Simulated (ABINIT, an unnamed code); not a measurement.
# Excitons of Ag3SI (Pm-3m): kernels and approximations, part 2 of 3

Wanted: excitons and ε₂ of Ag3SI (Pm-3m), with cost.

ABINIT 10.8.3 and the unnamed code; PBEsol and many-body steps on it, plane waves. Known limits of the many-body steps: not at the basis limit; d shell near the gap, gap tends to lie low; no spin-orbit coupling; coarse k mesh; bindings not settled in the k mesh.

So far. Step 4 (Self-energy, 2×2×2 mesh, 92 bands, screening to 98 eV): The gap on the mesh goes from 0.67 eV to 1.39 eV, a correction of +0.72 eV. Step 5 (Excitons): The lowest state lies at 1.503 eV, 0.119 eV under the direct gap.

## 6. Triplet (no exchange term)

Level of this step: Bethe-Salpeter equation on PBEsol with a scissors shift, plane waves, norm-conserving pseudopotentials (ABINIT).

run.abi reads:

```
acell 3*1.0 Angstrom
rprim 
  4.890000000000 0.000000000000 0.000000000000
  0.000000000000 4.890000000000 0.000000000000
  0.000000000000 0.000000000000 4.890000000000
ntypat 3
znucl 47 16 53
natom 5
typat 1 1 1 2 3
xred 
  0.500000000000 0.500000000000 0.000000000000
  0.000000000000 0.500000000000 0.500000000000
  0.500000000000 0.000000000000 0.500000000000
  0.500000000000 0.500000000000 0.500000000000
  0.000000000000 0.000000000000 0.000000000000
pp_dirpath "pseudos"
pseudos "Ag.upf, S.upf, I.upf"
ecut 37
ngkpt 2 2 2
nshiftk 1
shiftk 0 0 0
kptopt 1
chksymbreak 0
istwfk *1
occopt 1
irdwfk 1
optdriver 99
bs_calctype 1
mbpt_sciss 0.718 eV
bs_loband 29
nband 38
bs_exchange_term 0
bs_coulomb_term 11
bs_coupling 0
bs_algorithm 1
bs_freq_mesh 0 6 0.05 eV
zcut 0.15 eV
ecuteps 3.6
ecutwfn 18.5
inclvkb 2
irdscr 1
indata_prefix "in"
outdata_prefix "out"
tmpdata_prefix "tmp"
```

Command:

```console
$ OMP_NUM_THREADS=1 mpirun -n 4 abinit run.abi > log
```

Numbers of over 12 decimals in the logs are rounded to 6 here.

Log:

```text
.Version 10.8.3 of ABINIT. v10.8.2 released Aug 2026.

 Symmetries : space group Pm -3 m (#221); Bravais cP (primitive cubic)
[... echo of the input left out ...]
== DATASET  1 ==================================================================
-   mpi_nproc: 4, omp_nthreads: 1 (-1 if OMP is not activated)

--- !DatasetInfo
iteration_state: {dtset: 1, }
dimensions: {natom: 5, nkpt: 4, mband: 38, nsppol: 1, nspinor: 1, nspden: 1, mpw: 3016, }
cutoff_energies: {ecut:  18.5, pawecutdg:  -1.0, }
electrons: {nelect:   7.00000000E+01, charge:   0.00000000E+00, occopt:   1.00000000E+00, tsmear:   1.00000000E-02, }

 Exciton: Calculation of dielectric properties by solving the Bethe-Salpeter equation
 in frequency domain and reciprocal space on a transitions basis set.
 Based on a program developed by L. Reining, V. Olevano, F. Sottile,
 S. Albrecht, and G. Onida. Incorporated in ABINIT by M. Giantomassi.

.Using double precision arithmetic ; gwpc =  8

[... cell and pseudopotentials left out ...]
--------------------------------------------------------------------------------

 ==== K-mesh for the wavefunctions ====
 Number of points in the irreducible wedge :     4
[... list of points left out ...]
 Together with 48 symmetry operations and time-reversal symmetry
 yields     8 points in the full Brillouin Zone.

 ==== Q-mesh for the screening function ====
 Number of points in the irreducible wedge :     4
[... list of points left out ...]
 Together with 48 symmetry operations and time-reversal symmetry
 yields     8 points in the full Brillouin Zone.

 vcoul_init : cutoff-mode = AUXILIARY_FUNCTION
 q-points for optical limit:   1
     1)      0.000010    0.000020    0.000030
 setmesh: FFT mesh size selected  =    25x   25x   25
          total number of points  =        15625
[...]
average of density, n =  0.088592
 r_s =    1.3916
 omega_plasma =   28.7114 [eV]

. Writing resonant excitonic Hamiltonian on file out_BSR; file size=   0.00 [Gb].
 Direct diagonalization of the resonant excitonic Hamiltonian, Matrix size= 168
. Using LAPACK sequential version.
 Excitonic eigenvalues in eV up to n=   32
   1.45442   1.45446   1.45467   1.49335   1.49348   1.49351   2.23363   2.25717
   2.25717   2.38754   2.38761   2.38787   2.41342   2.41364   2.41369   2.86744
   2.86768   2.86768   2.94267   2.94272   2.94273   3.13483   3.13488   3.13506
   3.86752   3.88029   3.88030   4.04747   4.07852   4.07852   4.07852   4.08309

 First excitonic eigenvalue=    1.45 [eV]
 Last  excitonic eigenvalue=    8.50 [eV]

 GW  direct gap       1.62  0.00 [eV]
 EXC direct gap       1.45  0.00 [eV]
 EXC binding energy   0.17  0.00 [eV]

 Excitonic eigenvalues up to the GW energy gap [eV]
  1 (  1.45  0.00)
  2 (  1.45  0.00)
  3 (  1.45  0.00)
  4 (  1.49  0.00)
  5 (  1.49  0.00)
  6 (  1.49  0.00)

 Macroscopic dielectric function:
 omega [eV] <KS_RPA_nlf>  <GW_RPA_nlf>  <BSE>
   0.0000  20.7577   0.0000  14.7490   0.0000  16.3998   0.0000
   0.0500  20.7827   0.1646  14.7553   0.0386  16.4086   0.0550
   0.1000  20.8582   0.3337  14.7741   0.0775  16.4353   0.1105
[...]
0.4000  22.5641   1.8165  15.1669   0.3368  16.9976   0.4919
   0.4500  23.1232   2.2568  15.2841   0.3884  17.1675   0.5714

 Writing KS-RPA macroscopic dielectric function without local fields to file: out_RPA_NLF_MDF
 Writing GW-RPA macroscopic dielectric function without local fields to file: out_GW_NLF_MDF
 Writing EXC Macroscopic dielectric function to file: out_EXC_MDF

== END DATASET(S) ==============================================================
================================================================================

 -outvars: echo values of variables after computation  --------
           etotal      0.0000000000E+00
            nband          38
             nkpt           4
          spgroup         221
 [... the other variables as echoed above ...]

 Calculation completed.
```

Hardware: 4 MPI ranks of Intel Xeon 6975P-C (Granite Rapids), shared host.

The lowest triplet lies at 1.454 eV; without spin-orbit coupling triplets are dark, so no spectrum is read.

## 7. Beyond Tamm-Dancoff

run.abi: that of step 6 with these lines changed.

```diff
@@ -31,5 +31,5 @@
 nband 38
-bs_exchange_term 0
+bs_exchange_term 1
 bs_coulomb_term 11
-bs_coupling 0
+bs_coupling 1
 bs_algorithm 1
```

Log:

```text
.Version 10.8.3 of ABINIT. v10.8.2 released Aug 2026.

 Symmetries : space group Pm -3 m (#221); Bravais cP (primitive cubic)
[... echo of the input left out ...]
== DATASET  1 ==================================================================
-   mpi_nproc: 4, omp_nthreads: 1 (-1 if OMP is not activated)

--- !DatasetInfo
iteration_state: {dtset: 1, }
dimensions: {natom: 5, nkpt: 4, mband: 38, nsppol: 1, nspinor: 1, nspden: 1, mpw: 3016, }
cutoff_energies: {ecut:  18.5, pawecutdg:  -1.0, }
electrons: {nelect:   7.00000000E+01, charge:   0.00000000E+00, occopt:   1.00000000E+00, tsmear:   1.00000000E-02, }

 Exciton: Calculation of dielectric properties by solving the Bethe-Salpeter equation
 in frequency domain and reciprocal space on a transitions basis set.
 Based on a program developed by L. Reining, V. Olevano, F. Sottile,
 S. Albrecht, and G. Onida. Incorporated in ABINIT by M. Giantomassi.

.Using double precision arithmetic ; gwpc =  8

[... cell and pseudopotentials left out ...]
--------------------------------------------------------------------------------

 ==== K-mesh for the wavefunctions ====
 Number of points in the irreducible wedge :     4
[... list of points left out ...]
 Together with 48 symmetry operations and time-reversal symmetry
 yields     8 points in the full Brillouin Zone.

 ==== Q-mesh for the screening function ====
 Number of points in the irreducible wedge :     4
[... list of points left out ...]
 Together with 48 symmetry operations and time-reversal symmetry
 yields     8 points in the full Brillouin Zone.

 vcoul_init : cutoff-mode = AUXILIARY_FUNCTION
 q-points for optical limit:   1
     1)      0.000010    0.000020    0.000030
 setmesh: FFT mesh size selected  =    25x   25x   25
          total number of points  =        15625
[...]
q = (  0.000000  1.470713  0.000000) [r.l.u.]
 q = (  0.000000  0.000000  1.470713) [r.l.u.]
 q = (  1.470713  0.000000  0.000000) [r.l.u.]
 q = (  0.000000  1.470713  0.000000) [r.l.u.]
 q = (  0.000000  0.000000  1.470713) [r.l.u.]
 Number of electrons calculated from density =   69.9068; Expected =   70.0000
 average of density, n =  0.088592
 r_s =    1.3916
 omega_plasma =   28.7114 [eV]

. Writing resonant excitonic Hamiltonian on file out_BSR; file size=   0.00 [Gb].
. Writing coupling excitonic Hamiltonian on file out_BSC; file size=   0.00 [Gb].
. Direct diagonalization of the full excitonic Hamiltonian, Matrix size= 336
. Using LAPACK sequential version to solve FHv = ev with H positive definite.
 First excitonic eigenvalue:    1.50 [eV].
 Last  excitonic eigenvalue:    8.75 [eV].

 GW  direct gap       1.62  0.00 [eV]
 EXC direct gap       1.50  0.00 [eV]
 EXC binding energy   0.12  0.00 [eV]

 Excitonic eigenvalues up to the GW energy gap [eV]
169 (  1.50  0.00)
170 (  1.50  0.00)
171 (  1.50  0.00)
172 (  1.51  0.00)
173 (  1.51  0.00)
174 (  1.51  0.00)

 Macroscopic dielectric function:
 omega [eV] <KS_RPA_nlf>  <GW_RPA_nlf>  <BSE>
   0.0000  20.7577   0.0000  14.7490   0.0000  15.8892  -0.0000
   0.0500  20.7827   0.1646  14.7553   0.0386  15.8974   0.0506
   0.1000  20.8582   0.3337  14.7741   0.0775  15.9220   0.1018
[...]
0.4000  22.5641   1.8165  15.1669   0.3368  16.4393   0.4499
   0.4500  23.1232   2.2568  15.2841   0.3884  16.5950   0.5214

 Writing KS-RPA macroscopic dielectric function without local fields to file: out_RPA_NLF_MDF
 Writing GW-RPA macroscopic dielectric function without local fields to file: out_GW_NLF_MDF
 Writing EXC Macroscopic dielectric function to file: out_EXC_MDF

== END DATASET(S) ==============================================================
================================================================================

 -outvars: echo values of variables after computation  --------
           etotal      0.0000000000E+00
            nband          38
             nkpt           4
          spgroup         221
 [... the other variables as echoed above ...]

 Calculation completed.
```

Numbers from this step:

| Quantity | Value |
| --- | --- |
| direct gap of the transition levels | 1.622 eV |
| transitions in the window | 168 |
| lowest state | 1.5 eV |
| binding of the lowest state below the direct gap | 0.1222 eV |
| Coulomb term of one mesh cell | 0.1864 eV |

The binding is 0.66 times the screened Coulomb term of one mesh cell (0.19 eV), so it is not shown settled.

The lowest state lies at 1.500 eV, 0.122 eV under the direct gap.

The ε₂ has structure finer than the step of the table below, so its rows give means over 0.5 eV, whole bins alone (the curve runs from 0 to 5.95 eV). Peaks (eV: height): BSE 1.50: 25.9, 2.45: 41.2, 2.95: 33.0, 5.05: 8.81; no electron-hole interaction 1.60: 22.4, 2.60: 36.7, 3.10: 33.5, 5.25: 10.7; Kohn-Sham, no shift 0.90: 22.7, 1.85: 36.9, 2.40: 33.0, 4.50: 10.7, 5.55: 8.70.

Mean over the three Cartesian directions of q; broadening 0.15 eV; transition window only. Limits: finite bands, cutoff and mesh; d shell near the gap, gap tends to lie low; no spin-orbit coupling; coarse k mesh; exciton not shown settled in the k mesh. Table of ε₂ by photon energy; means over each step:

```
photon energy (eV)    BSE  no electron-hole interaction  Kohn-Sham, no shift
               0.5  0.635                         0.465                 3.79
               1.0   2.89                          1.75                 14.1
               1.5   16.6                          13.3                 9.71
               2.0   8.13                          7.42                 25.4
               2.5   28.7                          23.5                 28.0
               3.0   26.5                          25.4                 6.15
               3.5   6.58                          15.7                 2.99
               4.0   2.58                          3.22                 2.24
               4.5   2.17                          2.44                 7.74
               5.0   6.56                          5.42                 3.45
               5.5   3.21                          5.34                 6.71
```

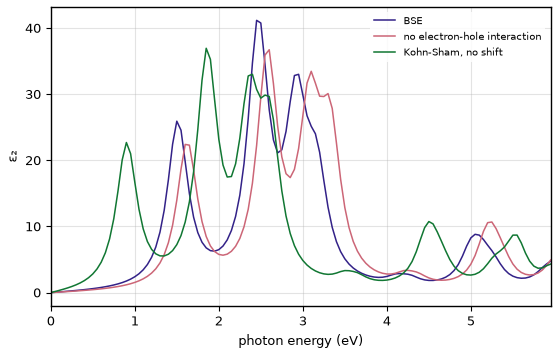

ε₂ against photon energy.

## 8. Dielectric constant by perturbation theory

This step: unnamed code; DFT, PBEsol, linear response to an electric field, plane waves, PAW.

ε∞ sets how strongly the crystal screens. Perturbation theory gives it with local fields and without a sum over empty bands.

input.yaml reads:

```yaml
crystal:
  lattice:
    - [4.89, 0.0, 0.0]
    - [0.0, 4.89, 0.0]
    - [0.0, 0.0, 4.89]
  atoms:
    - { symbol: Ag, position: [0.5, 0.5, 0.0] }
    - { symbol: Ag, position: [0.0, 0.5, 0.5] }
    - { symbol: Ag, position: [0.5, 0.0, 0.5] }
    - { symbol: S, position: [0.5, 0.5, 0.5] }
    - { symbol: I, position: [0.0, 0.0, 0.0] }
kpoints:
  mp_grid: { grid: [4, 4, 4] }
hamiltonian:
  xc: pbesol
scf:
  occupations: { method: fixed }
dielectric: {}
```

Command:

```console
$ dft run input.yaml --threads 4 --pin off --max-ram 7372MiB --backend cpu --events-out ev --progress --plain --runs-dir out
```

Log:

```text
Engine: dft, x86_64-unknown-linux-gnu
Pseudopotentials: kind: paw
Pseudopotential: Ag, paw, valence charge 19, recommended cutoff 420 eV (normal), Ag.paw
Pseudopotential: S, paw, valence charge 6, recommended cutoff 420 eV (normal), S.paw
Pseudopotential: I, paw, valence charge 17, recommended cutoff 420 eV (normal), I.paw
Functional definition: PBEsol
  exchange = pbesol_x
  correlation = pbesol_c
[...]
site 2:
[...]
site 3:
[...]
-0.00000    0.00000   -1.53617
    site 4:
        -2.32412   -0.00000    0.00000
         0.00000   -2.32412   -0.00000
        -0.00000    0.00000   -2.32412
  Z* charge neutrality: 4.711e-3 e pre-enforcement
  solved inside a basis spanned on kpoints, on 6×6×6 k-points, its susceptibility summed on 10×10×10: ε∞ is read to err by 2.9e-2, Z* by 2.2e-2 e (field_mesh: kpoints solves on kpoints); Z* is corrected for what the basis lacks
[key lines of the parts left out:]
SCF converged after 9 iterations
Free energy (F): -30883.868567 eV
Fermi energy:    10.191133 eV
```

Wall time 12 s (4 threads); peak memory 0.81 GiB.

The field response gives a mean ε∞ of 8.82, which the model screening below takes as its input.

## 9. Model screening

This step: ABINIT 10.8.3; Bethe-Salpeter equation on PBEsol with a scissors shift, plane waves, norm-conserving pseudopotentials.

run.abi: that of step 7 with these lines changed.

```diff
@@ -29,9 +29,9 @@
 mbpt_sciss 0.718 eV
-bs_loband 29
-nband 38
+bs_loband 15
+nband 41
 bs_exchange_term 1
-bs_coulomb_term 11
-bs_coupling 1
-bs_algorithm 1
-bs_freq_mesh 0 6 0.05 eV
+bs_coulomb_term 21
+bs_coupling 0
+bs_algorithm 2
+bs_freq_mesh 0 8 0.05 eV
 zcut 0.15 eV
@@ -40,3 +40,6 @@
 inclvkb 2
-irdscr 1
+mdf_epsinf 8.82
+irdden 1
+bs_haydock_niter 300
+bs_haydock_tol -0.02 0
 indata_prefix "in"
```

Command:

```console
$ OMP_NUM_THREADS=1 mpirun -n 4 abinit run.abi > log
```

Log:

```text
.Version 10.8.3 of ABINIT. v10.8.2 released Aug 2026.

 Symmetries : space group Pm -3 m (#221); Bravais cP (primitive cubic)
[... echo of the input left out ...]
== DATASET  1 ==================================================================
-   mpi_nproc: 4, omp_nthreads: 1 (-1 if OMP is not activated)

--- !DatasetInfo
iteration_state: {dtset: 1, }
dimensions: {natom: 5, nkpt: 4, mband: 41, nsppol: 1, nspinor: 1, nspden: 1, mpw: 3016, }
cutoff_energies: {ecut:  18.5, pawecutdg:  -1.0, }
[...]
0.0500  22.8347   0.1655  16.5804   0.0392  20.0442   0.0821
   0.1000  22.9107   0.3357  16.5996   0.0788  20.0836   0.1654
[...]
0.4000  24.6263   1.8244  16.9990   0.3422  20.9284   0.7682
   0.4500  25.1882   2.2656  17.1181   0.3944  21.1895   0.9046

== END DATASET(S) ==============================================================
================================================================================

 -outvars: echo values of variables after computation  --------
           etotal      0.0000000000E+00
            nband          41
             nkpt           4
          spgroup         221
 [... the other variables as echoed above ...]

 Calculation completed.
```

This step gave:

```
direct gap of the transition levels : 1.622 eV
transitions in the window           : 1008
Coulomb term of one mesh cell       : 0.4744 eV
```

The ε₂ has structure finer than the step of the table below, so its rows give means over 0.5 eV, whole bins alone (the curve runs from 0 to 7.95 eV). Peaks (eV: height): BSE 1.25: 25.8, 2.20: 41.6, 2.70: 35.1, 4.85: 17.4, 5.90: 12.8; no electron-hole interaction 1.60: 22.4, 2.60: 36.8, 3.10: 33.5, 5.25: 18.5, 6.70: 13.2; Kohn-Sham, no shift 0.90: 22.7, 1.85: 37.0, 2.40: 33.1, 4.50: 18.2, 5.95: 13.3.

Mean over the three Cartesian directions of q; broadening 0.15 eV; transition window only. Limits: finite bands, cutoff and mesh; d shell near the gap, gap tends to lie low; no spin-orbit coupling; coarse k mesh; exciton not shown settled in the k mesh. The ε₂ by photon energy; means over each step:

| photon energy (eV) | BSE | no electron-hole interaction | Kohn-Sham, no shift |
| --- | --- | --- | --- |
| 0.5 | 1.17 | 0.472 | 3.80 |
| 1.0 | 10.2 | 1.76 | 14.1 |
| 1.5 | 11.8 | 13.3 | 9.74 |
| 2.0 | 20.0 | 7.45 | 25.5 |
| 2.5 | 28.9 | 23.5 | 28.1 |
| 3.0 | 18.4 | 25.5 | 6.29 |
| 3.5 | 3.37 | 15.8 | 3.26 |
| 4.0 | 2.79 | 3.42 | 3.12 |
| 4.5 | 5.50 | 2.91 | 13.0 |
| 5.0 | 11.4 | 8.60 | 7.39 |
| 5.5 | 6.87 | 9.95 | 10.8 |
| 6.0 | 11.0 | 9.56 | 10.0 |
| 6.5 | 6.92 | 11.4 | 4.44 |
| 7.0 | 4.02 | 5.61 | 3.47 |
| 7.5 | 3.85 | 4.12 | 3.21 |

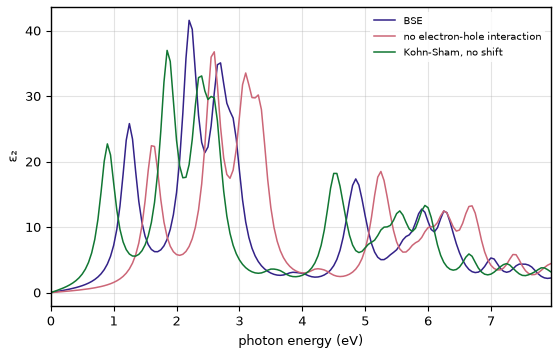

ε₂, plotted against photon energy.

## 10. Empty states on the mesh, 4×4×4 mesh, 52 bands

This step: DFT, PBEsol, plane waves, norm-conserving pseudopotentials.

run.abi: that of step 9 with these lines changed.

```diff
@@ -18,28 +18,15 @@
 ecut 37
-ngkpt 2 2 2
+ngkpt 4 4 4
 nshiftk 1
-shiftk 0 0 0
-kptopt 1
+shiftk 0.11 0.21 0.31
+kptopt 3
 chksymbreak 0
+iscf -2
+irdden 1
 istwfk *1
-occopt 1
-irdwfk 1
-optdriver 99
-bs_calctype 1
-mbpt_sciss 0.718 eV
-bs_loband 15
-nband 41
-bs_exchange_term 1
-bs_coulomb_term 21
-bs_coupling 0
-bs_algorithm 2
-bs_freq_mesh 0 8 0.05 eV
-zcut 0.15 eV
-ecuteps 3.6
-ecutwfn 18.5
-inclvkb 2
-mdf_epsinf 8.82
-irdden 1
-bs_haydock_niter 300
-bs_haydock_tol -0.02 0
+nband 52
+nbdbuf 4
+tolwfr 1e-09
+nstep 60
+prtvol 0
 indata_prefix "in"
```

Log:

```text
.Version 10.8.3 of ABINIT. v10.8.2 released Aug 2026.

 Symmetries : space group Pm -3 m (#221); Bravais cP (primitive cubic)
[... echo of the input left out ...]
== DATASET  1 ==================================================================
-   mpi_nproc: 4, omp_nthreads: 1 (-1 if OMP is not activated)

--- !DatasetInfo
iteration_state: {dtset: 1, }
dimensions: {natom: 5, nkpt: 64, mband: 52, nsppol: 1, nspinor: 1, nspden: 1, mpw: 8512, }
cutoff_energies: {ecut:  37.0, pawecutdg:  -1.0, }
[...]
0.14861    0.15104    0.15151    0.24549    0.28559    0.28805    0.46064    0.46953
   0.48315    0.48798    0.49442    0.50101    0.53550    0.53920    0.54446    0.56278
   0.57534    0.65074    0.66892    0.67258
 prteigrs : prtvol=0 or 1, do not print more k-points.

== END DATASET(S) ==============================================================
================================================================================

 -outvars: echo values of variables after computation  --------
            nband          52
             nkpt          64
          spgroup         221
 [... the other variables as echoed above ...]

 Calculation completed.
```

This step gave:

```
gap                                                           : 1.002 eV
k of the valence top                                          : 0.0275, -0.4475, -0.4225
k of the conduction bottom                                    : 0.0275, 0.0525, 0.0775
least direct gap                                              : 1.134 eV
k points computed                                             : 64
lowest point of the top converged band, above the valence top : 9.636 eV
```

On this mesh the gap is 1.002 eV.

## 11. Denser, shifted k mesh (4×4×4)

This step: Bethe-Salpeter equation on PBEsol with a scissors shift, plane waves, norm-conserving pseudopotentials.

run.abi: that of step 10 with these lines changed.

```diff
@@ -23,10 +23,23 @@
 chksymbreak 0
-iscf -2
+istwfk *1
+occopt 1
+irdwfk 1
+optdriver 99
+bs_calctype 1
+mbpt_sciss 0.718 eV
+bs_loband 21
+nband 42
+bs_exchange_term 1
+bs_coulomb_term 21
+bs_coupling 0
+bs_algorithm 2
+bs_freq_mesh 0 8 0.05 eV
+zcut 0.15 eV
+ecuteps 3
+ecutwfn 18.5
+inclvkb 2
+mdf_epsinf 8.82
 irdden 1
-istwfk *1
-nband 52
-nbdbuf 4
-tolwfr 1e-09
-nstep 60
-prtvol 0
+bs_haydock_niter 300
+bs_haydock_tol -0.02 0
 indata_prefix "in"
```

Log:

```text
.Version 10.8.3 of ABINIT. v10.8.2 released Aug 2026.

 Symmetries : space group Pm -3 m (#221); Bravais cP (primitive cubic)
[... echo of the input left out ...]
== DATASET  1 ==================================================================
-   mpi_nproc: 4, omp_nthreads: 1 (-1 if OMP is not activated)

--- !DatasetInfo
iteration_state: {dtset: 1, }
dimensions: {natom: 5, nkpt: 64, mband: 42, nsppol: 1, nspinor: 1, nspden: 1, mpw: 3025, }
cutoff_energies: {ecut:  18.5, pawecutdg:  -1.0, }
[...]
0.0500   7.9474   0.0113   6.7848   0.0051   7.4710   0.0074
   0.1000   7.9529   0.0227   6.7873   0.0102   7.4747   0.0148
[...]
0.4000   8.0682   0.1000   6.8386   0.0421   7.5495   0.0619
   0.4500   8.1027   0.1158   6.8534   0.0478   7.5712   0.0705

== END DATASET(S) ==============================================================
================================================================================

 -outvars: echo values of variables after computation  --------
           etotal      0.0000000000E+00
            nband          42
             nkpt          64
          spgroup         221
 [... the other variables as echoed above ...]

 Calculation completed.
```

Numbers from this step:

| Property | Result |
| --- | --- |
| direct gap of the transition levels | 1.851 eV |
| transitions in the window | 6720 |
| Coulomb term of one mesh cell | 0.2372 eV |

(Continued in part 3 of 3.)

[Paths, hosts, dates, memory and timing lines, banners, echoed tables and standing remarks are left out of the program output.]

[Logs are printed without paths, hosts, clocks, repeated set-up lines and the standing remarks that a program may print on its own settings, such as how far it seeks lower states.]

[Runs of the session that timed out or met a known fault of the program may be left out.]

[Hosts, paths, dates, database ids (printed as entryN), source tags and the programs' standing remarks are cut or masked in the printed files.]

[G0W0 gaps are taken among the corrected bands and points alone; a level outside them can change the order at an edge.]

[Where the unnamed code stands beside ABINIT at settings called matched, ABINIT's density can come from a denser mesh and the files from another edition; pairs whose starting gaps differed by over 0.03 eV were left out, so agreement reads better than it is.]
